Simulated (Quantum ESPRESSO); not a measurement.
**ZrO2 (Cubic zirconia): zone-centre phonons**

Aim: the zone-centre modes of ZrO2 (Cubic zirconia).

Method: DFT LDA, scalar-relativistic, plane waves, PseudoDojo norm-conserving pseudopotentials, in Quantum ESPRESSO 7.5.

The database entry behind the starting cell differs from later determinations by our own check (about 0.5 % short), so it need not match the best structure at ambient conditions.

### 1. Starting point

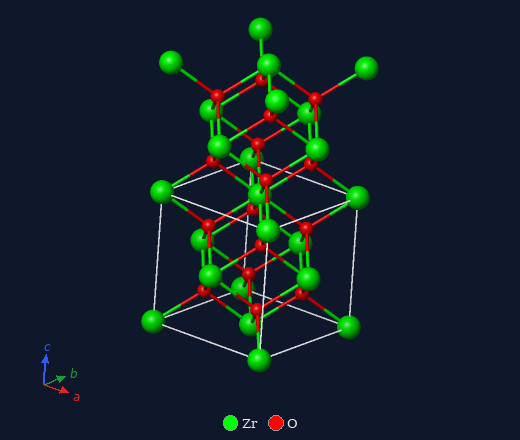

The starting structure, seen from a free direction (zirconium green, oxygen red). 1×1×2 cells are drawn. This picture shows the conventional cell, with its axes. Some periodic images of atoms are drawn too.

### 2. A probe with smearing

Before anything dear is run, a loose run with smearing shows whether this is a metal and how far the cell is from rest.

probe.in

```
&control
   calculation = 'scf'
   prefix = 'x'
   outdir = './tmp'
   pseudo_dir = './pseudo'
   tprnfor = .true.
   tstress = .true.
   verbosity = 'high'
/
&system
   ibrav = 0
   nat = 3
   ntyp = 2
   ecutwfc = 92.0
   occupations = 'smearing'
   smearing = 'gaussian'
   degauss = 0.01
/
&electrons
   conv_thr = 1.0d-07
   mixing_beta = 0.7
   electron_maxstep = 100
/
ATOMIC_SPECIES
 Zr     91.2240  Zr.upf
 O      15.9990  O.upf
CELL_PARAMETERS angstrom
    -2.535000000    0.000000000    2.535000000
     0.000000000    2.535000000    2.535000000
    -2.535000000    2.535000000    0.000000000
ATOMIC_POSITIONS crystal
 Zr     0.000000000   0.000000000   0.000000000
 O      0.750000000   0.750000000   0.750000000
 O      0.250000000   0.250000000   0.250000000
K_POINTS automatic
 6 6 6 0 0 0
```

Launch:

```bash
> OMP_NUM_THREADS=1 mpirun -n 4 pw.x -nk 4 -in probe.in > probe.out
```

The log of the run:

```text
[banners, grids, parts of the stress and lines that vanish by symmetry left out]
Program PWSCF v.7.5
     Message from routine setup:
     using ibrav=0 with symmetry is DISCOURAGED, use correct ibrav instead
[...]
kinetic-energy cutoff     =      92.0000  Ry
     charge density cutoff     =     368.0000  Ry
     scf convergence threshold =      1.0E-07
[...]
Exchange-correlation= SLA  PW   NOGX NOGC
                           (   1   4   0   0   0   0   0)
[...]
48 Sym. Ops., with inversion, found
[...]
(     0          1          0      )
                  (     0          0          1      )
[...]
(  0.0000000  1.0000000  0.0000000 )
                  ( -0.0000000 -0.0000000  1.0000000 )
[...]
(     1          0         -1      )
                  (     0          0         -1      )
[...]
(     0          1         -1      )
                  (     0          1          0      )
[...]
( -1.0000000  0.0000000  0.0000000 )
                  (  0.0000000  1.0000000 -0.0000000 )
[...]
number of k points=    16  Gaussian smearing, width (Ry)=  0.0100
[...]
End of self-consistent calculation
[...]
the Fermi energy is    13.5526 ev
!    total energy              =    -167.85908187 Ry
[...]
convergence has been achieved in  11 iterations
[...]
atom    1 type  1   force =     0.00000000    0.00000000    0.00000000
     atom    2 type  2   force =     0.00000000    0.00000000   -0.00000000
     atom    3 type  2   force =     0.00000000    0.00000000    0.00000000
[...]
Total force =     0.000000     Total SCF correction =     0.000000
[...]
total   stress  (Ry/bohr**3)                   (kbar)     P=      -69.59
[...]
XML data file, charge density, pseudopotentials, collected wavefunctions

   JOB DONE.
```

Elapsed: 5.2 s, on 4 MPI ranks of Intel Xeon at 2.60GHz (Ice Lake), shared host; 20 s of CPU time.

Numbers from this step:

```
volume per atom   : 10.86 Å³
pressure          : -6.959 GPa
gap on the k-mesh : 3.286 eV
```

A gap of 3.3 eV opens on this mesh, so the crystal is taken as an insulator; the start stands at -7.0 GPa.

### 3. Relaxation

The relaxation runs at a cutoff a fifth above that of the response, since stress converges more slowly with the basis than frequencies do. Forces and stress are brought to rest with tight thresholds.

relax.in

```
&control
   calculation = 'vc-relax'
   prefix = 'x'
   outdir = './tmp'
   pseudo_dir = './pseudo'
   tprnfor = .true.
   tstress = .true.
   forc_conv_thr = 2.0d-05
   etot_conv_thr = 1.0d-07
   nstep = 40
/
&system
   ibrav = 0
   nat = 3
   ntyp = 2
   ecutwfc = 110
   occupations = 'fixed'
   nbnd = 14
/
&electrons
   conv_thr = 1.0d-11
   mixing_beta = 0.7
   electron_maxstep = 100
/
&ions
/
&cell
   press_conv_thr = 0.2
/
ATOMIC_SPECIES
 Zr     91.2240  Zr.upf
 O      15.9990  O.upf
CELL_PARAMETERS angstrom
    -2.535000000    0.000000000    2.535000000
     0.000000000    2.535000000    2.535000000
    -2.535000000    2.535000000    0.000000000
ATOMIC_POSITIONS crystal
 Zr     0.000000000   0.000000000   0.000000000
 O      0.750000000   0.750000000   0.750000000
 O      0.250000000   0.250000000   0.250000000
K_POINTS automatic
 8 8 8 0 0 0
```

Launch:

```bash
> OMP_NUM_THREADS=1 mpirun -n 4 pw.x -nk 4 -in relax.in > relax.out
```

The log of the run:

```text
[banners, grids, parts of the stress and lines that vanish by symmetry left out]
[banner, memory and clock lines left out]
Program PWSCF v.7.5

[...]
kinetic-energy cutoff     =     110.0000  Ry
     charge density cutoff     =     440.0000  Ry
     scf convergence threshold =      1.0E-11
[...]
energy convergence thresh.=      1.0E-07
     force convergence thresh. =      2.0E-05
     press convergence thresh. =      2.0E-01
     Exchange-correlation= SLA  PW   NOGX NOGC
                           (   1   4   0   0   0   0   0)
[...]
48 Sym. Ops., with inversion, found
[...]
number of k points=    29
[...]
End of self-consistent calculation
[...]
highest occupied, lowest unoccupied level (ev):    12.0501   15.3362
!    total energy              =    -167.85910626 Ry
[...]
convergence has been achieved in  11 iterations
[...]
atom    1 type  1   force =     0.00000000    0.00000000    0.00000000
     atom    2 type  2   force =    -0.00000000    0.00000000   -0.00000000
     atom    3 type  2   force =    -0.00000000   -0.00000000    0.00000000
     Total force =     0.000000     Total SCF correction =     0.000000
[...]
total   stress  (Ry/bohr**3)                   (kbar)     P=      -69.56
[...]
number of bfgs steps    =   0
[...]
CELL_PARAMETERS (angstrom)
[...]
ATOMIC_POSITIONS (crystal)
Zr               0.0000000000        0.0000000000        0.0000000000
O                0.7500000000        0.7500000000        0.7500000000
O                0.2500000000        0.2500000000        0.2500000000
[...]
New effective cutoffs (rho, wfc):  448.80  112.61
[...]
End of self-consistent calculation
[...]
highest occupied, lowest unoccupied level (ev):    12.6493   16.0292
!    total energy              =    -167.86038810 Ry
[...]
convergence has been achieved in  10 iterations
[...]
atom    1 type  1   force =     0.00000000    0.00000000   -0.00000000
     atom    2 type  2   force =    -0.00000000   -0.00000000   -0.00000000
     atom    3 type  2   force =     0.00000000   -0.00000000    0.00000000
     Total force =     0.000000     Total SCF correction =     0.000000
[...]
total   stress  (Ry/bohr**3)                   (kbar)     P=       23.52
[...]
number of bfgs steps    =   1
[...]
CELL_PARAMETERS (angstrom)
[...]
ATOMIC_POSITIONS (crystal)
Zr              -0.0000000000       -0.0000000000        0.0000000000
[...]
New effective cutoffs (rho, wfc):  446.14  111.95
[...]
End of self-consistent calculation
[...]
highest occupied, lowest unoccupied level (ev):    12.4982   15.8549
!    total energy              =    -167.86053193 Ry
[...]
convergence has been achieved in  10 iterations
[...]
atom    1 type  1   force =     0.00000000    0.00000000   -0.00000000
     atom    2 type  2   force =     0.00000000    0.00000000    0.00000000
     atom    3 type  2   force =     0.00000000    0.00000000    0.00000000
     Total force =     0.000000     Total SCF correction =     0.000000
[...]
total   stress  (Ry/bohr**3)                   (kbar)     P=       -1.02
[...]
number of bfgs steps    =   2
[...]
CELL_PARAMETERS (angstrom)
[...]
ATOMIC_POSITIONS (crystal)
[...]
New effective cutoffs (rho, wfc):  446.25  111.97
[...]
End of self-consistent calculation
[...]
highest occupied, lowest unoccupied level (ev):    12.5045   15.8621
!    total energy              =    -167.86053221 Ry
[...]
convergence has been achieved in   8 iterations
[...]
atom    1 type  1   force =     0.00000000    0.00000000    0.00000000
     atom    2 type  2   force =     0.00000000   -0.00000000   -0.00000000
     atom    3 type  2   force =    -0.00000000   -0.00000000    0.00000000
     Total force =     0.000000     Total SCF correction =     0.000000
[...]
total   stress  (Ry/bohr**3)                   (kbar)     P=       -0.01
[...]
number of bfgs steps    =   3
[...]
small trust_radius: resetting bfgs history
[...]
CELL_PARAMETERS (angstrom)
[...]
ATOMIC_POSITIONS (crystal)
[...]
New effective cutoffs (rho, wfc):  446.26  111.97
[...]
End of self-consistent calculation
[...]
highest occupied, lowest unoccupied level (ev):    12.5046   15.8622
!    total energy              =    -167.86053221 Ry
[...]
convergence has been achieved in   2 iterations
[...]
atom    1 type  1   force =    -0.00000000   -0.00000000    0.00000000
     atom    2 type  2   force =    -0.00000000   -0.00000000    0.00000000
     atom    3 type  2   force =     0.00000000    0.00000000   -0.00000000
     Total force =     0.000000     Total SCF correction =     0.000000
[...]
total   stress  (Ry/bohr**3)                   (kbar)     P=        0.01
[...]
bfgs converged in   5 scf cycles and   4 bfgs steps
[...]
End of BFGS Geometry Optimization
     Final enthalpy           =    -167.8605322054 Ry
     File ./tmp/x.bfgs deleted, as requested
[...]
CELL_PARAMETERS (angstrom)
[...]
ATOMIC_POSITIONS (crystal)
[...]
O                0.7500000000        0.7500000000        0.7500000000
O                0.2500000000        0.2500000000        0.2500000000
[...]
Final scf calculation at the relaxed structure.
[...]
kinetic-energy cutoff     =     110.0000  Ry
     charge density cutoff     =     440.0000  Ry
     scf convergence threshold =      1.0E-13
[...]
press convergence thresh. =      2.0E-01
     Exchange-correlation= SLA  PW   NOGX NOGC
                           (   1   4   0   0   0   0   0)
[...]
48 Sym. Ops., with inversion, found
[...]
number of k points=    29
[...]
End of self-consistent calculation
[...]
highest occupied, lowest unoccupied level (ev):    12.5046   15.8622
!    total energy              =    -167.86052993 Ry
[...]
convergence has been achieved in  19 iterations
[...]
atom    1 type  1   force =    -0.00000000   -0.00000000    0.00000000
     atom    2 type  2   force =     0.00000000    0.00000000    0.00000000
     atom    3 type  2   force =     0.00000000    0.00000000    0.00000000
     Total force =     0.000000     Total SCF correction =     0.000000
[...]
total   stress  (Ry/bohr**3)                   (kbar)     P=        0.00
[...]
XML data file, charge density, pseudopotentials, collected wavefunctions
```

Wall time 45 s (4 MPI ranks).

Step by step:

```tsv
step	energy less that of the first step (eV)	largest force (eV/Å)	pressure (GPa)	volume (Å³)
1	0.0000	0.0000	-6.96	32.58
2	-0.0174	0.0000	2.35	31.44
3	-0.0194	0.0000	-0.10	31.72
4	-0.0194	0.0000	0.00	31.71
5	-0.0194	0.0000	0.00	31.71
6	-0.0194	0.0000	0.00	31.71
```

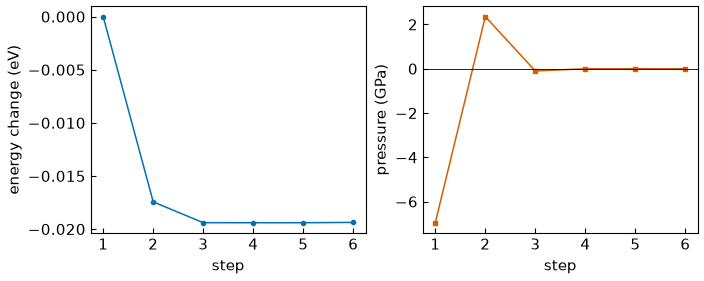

Energy and pressure along the relaxation.

```tsv
conventional cell, symmetrised	before	after	change
a (Å)	5.070	5.024	-0.9 %
b (Å)	5.070	5.024	-0.9 %
c (Å)	5.070	5.024	-0.9 %
volume (Å³/atom)	10.86	10.57	-2.7 %
```

The relaxed structure:

```xyz
3
Lattice="-2.5122 0.0000 2.5122 0.0000 2.5122 2.5122 -2.5122 2.5122 0.0000" Properties=species:S:1:pos:R:3 pbc="T T T"
Zr    0.0000    0.0000    0.0000
O    -3.7682    3.7682    3.7682
O    -1.2561    1.2561    1.2561
```

The last row of the table of steps is pw.x's closing run on a basis chosen anew for the final cell, so its energy can jump.

Numbers from this step:

* volume per atom: 10.57 Å³
* pressure: 0 GPa
* gap on the k-mesh: 3.358 eV

The volume changes by -2.7 % from the cell with which this run began.

### 4. Ground state

Perturbation theory inherits every error of the wavefunctions, so the threshold is set near the limit of the arithmetic. With a gap, occupations are fixed, which also allows the response to an electric field.

scf.in

```
&control
   calculation = 'scf'
   prefix = 'x'
   outdir = './tmp'
   pseudo_dir = './pseudo'
   tprnfor = .true.
   tstress = .true.
/
&system
   ibrav = 0
   nat = 3
   ntyp = 2
   ecutwfc = 92.0
   occupations = 'fixed'
   nbnd = 14
/
&electrons
   conv_thr = 1.0d-12
   mixing_beta = 0.7
   electron_maxstep = 100
/
ATOMIC_SPECIES
 Zr     91.2240  Zr.upf
 O      15.9990  O.upf
CELL_PARAMETERS angstrom
    -2.512154744    0.000000000    2.512154744
     0.000000000    2.512154744    2.512154744
    -2.512154744    2.512154744    0.000000000
ATOMIC_POSITIONS crystal
 Zr     0.000000000   0.000000000   0.000000000
 O      0.750000000   0.750000000   0.750000000
 O      0.250000000   0.250000000   0.250000000
K_POINTS automatic
 8 8 8 0 0 0
```

Launch:

```bash
> OMP_NUM_THREADS=1 mpirun -n 4 pw.x -nk 4 -in scf.in > scf.out
```

The log of the run:

```text
[banners, grids, parts of the stress and lines that vanish by symmetry left out]
[banner, memory and clock lines left out]
Program PWSCF v.7.5

[...]
kinetic-energy cutoff     =      92.0000  Ry
     charge density cutoff     =     368.0000  Ry
     scf convergence threshold =      1.0E-12
[...]
Exchange-correlation= SLA  PW   NOGX NOGC
                           (   1   4   0   0   0   0   0)
[...]
48 Sym. Ops., with inversion, found
[...]
number of k points=    29
[...]
End of self-consistent calculation
[...]
highest occupied, lowest unoccupied level (ev):    12.5046   15.8623
!    total energy              =    -167.86050704 Ry
[...]
convergence has been achieved in  14 iterations
[...]
atom    1 type  1   force =    -0.00000000   -0.00000000    0.00000000
     atom    2 type  2   force =    -0.00000000   -0.00000000   -0.00000000
     atom    3 type  2   force =     0.00000000    0.00000000    0.00000000
     Total force =     0.000000     Total SCF correction =     0.000000
[...]
total   stress  (Ry/bohr**3)                   (kbar)     P=        0.03
[...]
XML data file, charge density, pseudopotentials, collected wavefunctions
```

Wall time 10 s (4 MPI ranks).

Read from the output:

```
pressure : 0.003000 GPa
```

The cell stands at 0.0030 GPa, close enough for phonons.

[end of part 1 of 4]

[Host names and launcher messages were left out of these logs when they were recorded.]

[Logs are printed without paths, hosts, clocks, repeated set-up lines and the standing remarks that a program may print on its own settings, such as how far it seeks lower states.]

[Hosts, paths, dates, database ids (printed as entryN), source tags and the programs' standing remarks are cut or masked in the printed files.]
